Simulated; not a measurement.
# C₃H₇BOSi: one molecule under many settings, part 2 of 2

Gaussian basis; the settings change from run to run. Earlier steps stand in the parts before.

### Step 7. B3LYP5/aug-pcseg-2

This run has multiplicity 3, the search for lower states set to light.

in.yaml reads:

```yaml
crystal:
  periodic: [false, false, false]
  atoms:
    - {symbol: C, position_ang: [0.227580, -2.214008, 1.894689]}
    - {symbol: C, position_ang: [0.352636, -1.083744, 1.001275]}
    - {symbol: C, position_ang: [0.458703, -0.135496, 0.255240]}
    - {symbol: B, position_ang: [0.495354, 1.043969, -0.702519]}
    - {symbol: O, position_ang: [1.635922, 1.750024, -0.911276]}
    - {symbol: Si, position_ang: [-1.186487, 1.589800, -1.698542]}
    - {symbol: H, position_ang: [1.077483, -2.892596, 1.787564]}
    - {symbol: H, position_ang: [-0.688730, -2.774776, 1.695550]}
    - {symbol: H, position_ang: [0.198897, -1.875616, 2.933851]}
    - {symbol: H, position_ang: [2.377668, 1.416642, -0.394882]}
    - {symbol: H, position_ang: [-1.685233, 0.449697, -2.519819]}
    - {symbol: H, position_ang: [-0.978810, 2.757429, -2.598529]}
    - {symbol: H, position_ang: [-2.264580, 1.933877, -0.727703]}
basis:
  gaussian: {orbitals: aug-pcseg-2}
magnetization: {spin_polarized: true, initial_magnetization: 2}
hamiltonian: {xc: {name: B3LYP5}}
scf: {lower_state_search: light}
```

The run is started by

```sh
dft run in.yaml --threads 4 --pin off --events-out ev --progress --plain --max-ram 10444MiB
```

The program printed:

```text
Functional definition: B3LYP5
  name "B3LYP5"
  cite "Stephens, Devlin, Chabalowski & Frisch, J. Phys. Chem. 98, 11623 (1994) doi:10.1021/j100096a001"
  cite "Becke, Phys. Rev. A 38, 3098 (1988) doi:10.1103/PhysRevA.38.3098"
  cite "Lee, Yang & Parr, Phys. Rev. B 37, 785 (1988) doi:10.1103/PhysRevB.37.785"
  cite "Vosko, Wilk & Nusair, Can. J. Phys. 58, 1200 (1980) doi:10.1139/p80-159"
  parameter a0 = 0.2
  parameter ax = 0.72
  parameter ac = 0.81
  exchange = (1 - a0 - ax)*slater_x + ax*b88_x + a0*exact_x
  correlation = (1 - ac)*vwn5_c + ac*lyp_c
1770 factors; their error is unknown
mean field evaluation 1: about -13804.8495 eV, gradient 5.8e1 eV
mean field evaluation 2: about -13747.1997 eV, gradient 1.1e2 eV
mean field evaluation 4: about -13816.6491 eV, gradient 2.5e1 eV
mean field evaluation 8: about -13820.1858 eV, gradient 3.8e-1 eV
mean field evaluation 16: about -13820.1855 eV, gradient 5.8e-3 eV
mean field evaluation 32: about -13820.1855 eV, gradient 9.2e-6 eV
mean field -13820.18545508 eV, -507.8824478159 hartree, gradient 9.5e-6 eV, S^2 2.013232; 4 other end points of the search recorded, 0 dependent functions left out
reference -13820.18587536 eV, -507.8824632609 hartree; 27, 25 occupied and 414, 416 virtual orbitals, 1770 factors
Total energy: -13820.18587536 eV, -507.8824632609 hartree
```

Run time: 31 s. Hardware: 4 threads of Intel Xeon 6975P-C, shared host; peak memory 2.6 GiB.

⟨S²⟩ 2.013.

### Step 8. RPBE/ANO-RCC-VTZP

Options: atoms shaken by 0.08 Å, a point charge of 0.50 e beside it, D4 dispersion, high accuracy, the search for lower states set to light.

in.yaml reads:

```yaml
crystal:
  periodic: [false, false, false]
  atoms:
    - {symbol: C, position_ang: [0.149982, -2.208408, 2.083786]}
    - {symbol: C, position_ang: [0.340317, -1.122015, 1.006805]}
    - {symbol: C, position_ang: [0.448371, -0.185929, 0.204001]}
    - {symbol: B, position_ang: [0.585660, 0.981189, -0.572664]}
    - {symbol: O, position_ang: [1.453742, 1.778015, -0.927072]}
    - {symbol: Si, position_ang: [-1.096377, 1.571268, -1.718449]}
    - {symbol: H, position_ang: [1.078549, -2.800864, 1.698597]}
    - {symbol: H, position_ang: [-0.585974, -2.760090, 1.768549]}
    - {symbol: H, position_ang: [0.129325, -1.865768, 2.934139]}
    - {symbol: H, position_ang: [2.342916, 1.393238, -0.538747]}
    - {symbol: H, position_ang: [-1.676707, 0.499410, -2.449328]}
    - {symbol: H, position_ang: [-0.927441, 2.656374, -2.598186]}
    - {symbol: H, position_ang: [-2.374850, 1.921126, -0.743882]}
basis:
  gaussian: {orbitals: ANO-RCC-VTZP, point_charges: [{charge: 0.50, position_ang: [6.098, -0.881, 0.285]}]}
hamiltonian: {xc: {name: RPBE}, dispersion: d4}
accuracy: high
scf: {lower_state_search: light}
output: {forces: true}
```

Launched as before.

The program printed:

```text
Functional definition: RPBE
  name "RPBE"
  cite "Hammer, Hansen & Nørskov, Phys. Rev. B 59, 7413 (1999) doi:10.1103/PhysRevB.59.7413"
  cite "Perdew, Burke & Ernzerhof, Phys. Rev. Lett. 77, 3865 (1996) doi:10.1103/PhysRevLett.77.3865"
  parameter kappa = 0.804
  parameter beta = 0.06672455060314922
  exchange = rpbe_x(kappa = kappa, mu = beta*pi^2/3)
  correlation = pbe_c(beta = beta)
5368 factors; integrals over basis functions are off by at most 3.5e-9 eV
mean field evaluation 1: about -13830.5178 eV, gradient 8.1e1 eV
mean field evaluation 2: about -13808.8665 eV, gradient 1.3e2 eV
mean field evaluation 4: about -13843.7218 eV, gradient 1.8e1 eV
mean field evaluation 8: about -13844.5633 eV, gradient 7.4e-1 eV
mean field evaluation 16: about -13844.5660 eV, gradient 2.2e-4 eV
mean field -13844.56603063 eV, -508.7784174419 hartree, gradient 7.2e-8 eV, S^2 0.000000; 0 other end points of the search recorded, 0 dependent functions left out
the calculation of the forces begins
reference -13844.56603853 eV, -508.7784177322 hartree; 26, 26 occupied and 256, 256 virtual orbitals, 5368 factors
Total energy: -13845.48302241 eV, -508.8121162681 hartree
Relativity: scalar
Atom 0 at     0.149982    -2.208408     2.083786 Å, force     6.245363    -0.128078   -11.245138 eV/Å
Atom 1 at     0.340317    -1.122015     1.006805 Å, force    -0.793779     0.428218     1.016556 eV/Å
Atom 2 at     0.448371    -0.185929     0.204001 Å, force     0.584613    -3.628368     2.969654 eV/Å
Atom 3 at     0.585660     0.981189    -0.572664 Å, force    -8.024444    -1.630826    -1.569335 eV/Å
Atom 4 at     1.453742     1.778015    -0.927072 Å, force     8.985778     3.408206    -0.509988 eV/Å
Atom 5 at    -1.096377     1.571268    -1.718449 Å, force    -1.618555    -0.359410     3.348478 eV/Å
Atom 6 at     1.078549    -2.800864     1.698597 Å, force    -0.967523     0.272396     1.778922 eV/Å
Atom 7 at    -0.585974    -2.760090     1.768549 Å, force    -4.707409    -3.183432    -1.205089 eV/Å
Atom 8 at     0.129325    -1.865768     2.934139 Å, force     0.085138     3.361160     9.110557 eV/Å
Atom 9 at     2.342916     1.393238    -0.538747 Å, force    -1.073430     1.431775    -0.785267 eV/Å
Atom 10 at    -1.676707     0.499410    -2.449328 Å, force    -0.430511    -1.303968    -0.958788 eV/Å
Atom 11 at    -0.927441     2.656374    -2.598186 Å, force     0.420437     1.486599    -1.100639 eV/Å
Atom 12 at    -2.374850     1.921126    -0.743882 Å, force     1.273139    -0.143830    -0.848926 eV/Å
Dipole moment:     0.407041    -0.531140     0.513380 e Å
```

It took 2.3 min on 4 threads of Intel Xeon 6975P-C, shared host; peak memory 3 GiB.

Largest force 12.864 eV/Å, dipole 4.05 D.

### Step 9. PBE0-DH/pcseg-2

Set apart from the defaults: atoms shaken by 0.08 Å.

in.yaml reads:

```yaml
crystal:
  periodic: [false, false, false]
  atoms:
    - {symbol: C, position_ang: [0.167711, -2.278625, 1.807390]}
    - {symbol: C, position_ang: [0.351832, -1.055731, 1.057283]}
    - {symbol: C, position_ang: [0.411430, -0.087900, 0.253876]}
    - {symbol: B, position_ang: [0.486393, 1.005017, -0.538537]}
    - {symbol: O, position_ang: [1.644057, 1.579788, -0.971138]}
    - {symbol: Si, position_ang: [-1.147206, 1.527053, -1.871486]}
    - {symbol: H, position_ang: [1.115988, -2.827226, 1.831778]}
    - {symbol: H, position_ang: [-0.686475, -2.943924, 1.725535]}
    - {symbol: H, position_ang: [0.260435, -1.878296, 2.950454]}
    - {symbol: H, position_ang: [2.490039, 1.434838, -0.351613]}
    - {symbol: H, position_ang: [-1.684106, 0.462065, -2.430295]}
    - {symbol: H, position_ang: [-0.938152, 2.684324, -2.546924]}
    - {symbol: H, position_ang: [-2.282977, 1.957666, -0.609592]}
basis:
  gaussian: {orbitals: pcseg-2}
hamiltonian: {xc: {name: PBE0-DH}}
```

Launched as before.

The program printed:

```text
Functional definition: PBE0-DH
  name "PBE0-DH"
  cite "Brémond & Adamo, J. Chem. Phys. 135, 024106 (2011) doi:10.1063/1.3604569"
  cite "Perdew, Burke & Ernzerhof, Phys. Rev. Lett. 77, 3865 (1996) doi:10.1103/PhysRevLett.77.3865"
  parameter a = 1/2
  parameter c = 1/8
  exchange = (1 - a)*pbe_x + a*exact_x
  correlation = (1 - c)*pbe_c + c*(mp2_os + mp2_ss)
1664 factors; integrals over basis functions are off by at most 9.5e-4 eV
mean field evaluation 1: about -13803.5359 eV, gradient 5.6e1 eV
mean field evaluation 2: about -13803.7017 eV, gradient 5.6e1 eV
mean field evaluation 4: about -13810.0823 eV, gradient 1.5e1 eV
mean field evaluation 8: about -13810.5909 eV, gradient 2.4e-1 eV
mean field evaluation 16: about -13810.5966 eV, gradient 8.5e-4 eV
mean field -13810.59664112 eV, -507.5300654026 hartree, gradient 7.7e-6 eV, S^2 0.000000; 0 other end points of the search recorded, 0 dependent functions left out
10 core orbitals not correlated: weight in the atoms' cores, before any rotation towards them, 1.000 or more for the frozen orbitals, at most 0.000 for the correlated occupied ones
reference -13810.59667390 eV, -507.5300666071 hartree; 16, 16 occupied and 256, 256 virtual orbitals, 1664 factors
second order -31.71250295 eV of doubles, -0.00000000 eV of singles
Total energy: -13814.56073677 eV, -507.6757432306 hartree
```

Run time: 3.4 s. Hardware: 4 threads of Intel Xeon 6975P-C, shared host; peak memory 0.74 GiB.

### Step 10. B97/def2-mTZVP

Options: a grid of angular degree 47.

in.yaml reads:

```yaml
crystal:
  periodic: [false, false, false]
  atoms:
    - {symbol: C, position_ang: [0.227580, -2.214008, 1.894689]}
    - {symbol: C, position_ang: [0.352636, -1.083744, 1.001275]}
    - {symbol: C, position_ang: [0.458703, -0.135496, 0.255240]}
    - {symbol: B, position_ang: [0.495354, 1.043969, -0.702519]}
    - {symbol: O, position_ang: [1.635922, 1.750024, -0.911276]}
    - {symbol: Si, position_ang: [-1.186487, 1.589800, -1.698542]}
    - {symbol: H, position_ang: [1.077483, -2.892596, 1.787564]}
    - {symbol: H, position_ang: [-0.688730, -2.774776, 1.695550]}
    - {symbol: H, position_ang: [0.198897, -1.875616, 2.933851]}
    - {symbol: H, position_ang: [2.377668, 1.416642, -0.394882]}
    - {symbol: H, position_ang: [-1.685233, 0.449697, -2.519819]}
    - {symbol: H, position_ang: [-0.978810, 2.757429, -2.598529]}
    - {symbol: H, position_ang: [-2.264580, 1.933877, -0.727703]}
basis:
  gaussian: {orbitals: def2-mTZVP, final_grid: {core_spheres: 20, valence_spheres: 16, degree: 47}}
hamiltonian: {xc: {name: B97}}
```

Launched as before.

The program printed:

```text
Functional definition: B97
  name "B97"
  cite "Becke, J. Chem. Phys. 107, 8554 (1997) doi:10.1063/1.475007"
  parameter cx = 0.1943
  parameter cx0 = 0.8094
  parameter cx1 = 0.5073
  parameter cx2 = 0.7481
  parameter css0 = 0.1737
  parameter css1 = 2.3487
  parameter css2 = -2.4868
  parameter cos0 = 0.9454
  parameter cos1 = 0.7471
  parameter cos2 = -4.5961
  exchange = spin_sum(e_x_unif_s*poly(b97_u_x, cx0, cx1, cx2)) + cx*exact_x
  correlation = spin_sum(e_c_pw_same_spin*poly(b97_u_same, css0, css1, css2))
      + integral(e_c_pw_opposite_spin*poly(b97_u_opposite, cos0, cos1, cos2))
1409 factors; their error is unknown
mean field evaluation 1: about -13815.0462 eV, gradient 6.8e1 eV
mean field evaluation 2: about -13809.3005 eV, gradient 8.7e1 eV
mean field evaluation 4: about -13824.6454 eV, gradient 3.8e0 eV
mean field evaluation 8: about -13824.6798 eV, gradient 1.7e-1 eV
mean field evaluation 16: about -13824.7058 eV, gradient 2.6e-4 eV
mean field -13824.70575752 eV, -508.0485658666 hartree, gradient 3.7e-5 eV, S^2 0.000000; 0 other end points of the search recorded, 0 dependent functions left out
reference -13824.70579235 eV, -508.0485671466 hartree; 26, 26 occupied and 117, 117 virtual orbitals, 1409 factors
Total energy: -13824.70579235 eV, -508.0485671466 hartree
```

Wall time 1.3 s (4 threads of Intel Xeon 6975P-C, shared host); peak memory 0.32 GiB.

### Step 11. The runs in one table

| level | charge | multiplicity | geometry | functions | energy (eV) | time |
| --- | --- | --- | --- | --- | --- | --- |
| RPBE/ANO-RCC-VTZP | 0 | 3 | relaxed | 282 | -13843.845 | 14 s |
| wPBEh/6-31G | 0 | 1 | shaken | 72 | -13812.788 | 1.6 s |
| PBE/def2-mTZVP | -1 | 2 | relaxed | 143 | -13815.787 | 5.5 s |
| PBE0-DH/x2c-TZVPPall | 1 | 2 | relaxed | 295 | -13827.099 | 15 s |
| PBE0-DH/pcseg-2 | 0 | 1 | shaken | 282 | -13816.715 | 13 s |
| B3LYP5/aug-pcseg-2 | 0 | 3 | relaxed | 441 | -13820.186 | 31 s |
| RPBE/ANO-RCC-VTZP | 0 | 1 | shaken, point charge | 282 | -13845.483 | 2.3 min |
| PBE0-DH/pcseg-2 | 0 | 1 | shaken | 282 | -13814.561 | 3.4 s |
| B97/def2-mTZVP | 0 | 1 | relaxed | 143 | -13824.706 | 1.3 s |

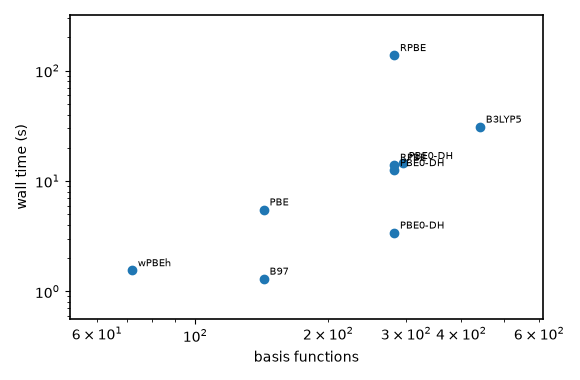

Wall time against the number of basis functions (shared host).

### Step 12. What came out

What follows sums up all 2 parts.

| quantity | value |
| --- | --- |
| runs | 9 |
| quickest | B97/def2-mTZVP, 1.3 s |
| slowest | RPBE/ANO-RCC-VTZP, 2.3 min |

The runs differ in state or geometry as well as level, so their energies can't be set against each other. RPBE/ANO-RCC-VTZP took 106 times as long as B97/def2-mTZVP. The jobs differ in tasks and options as well as level.
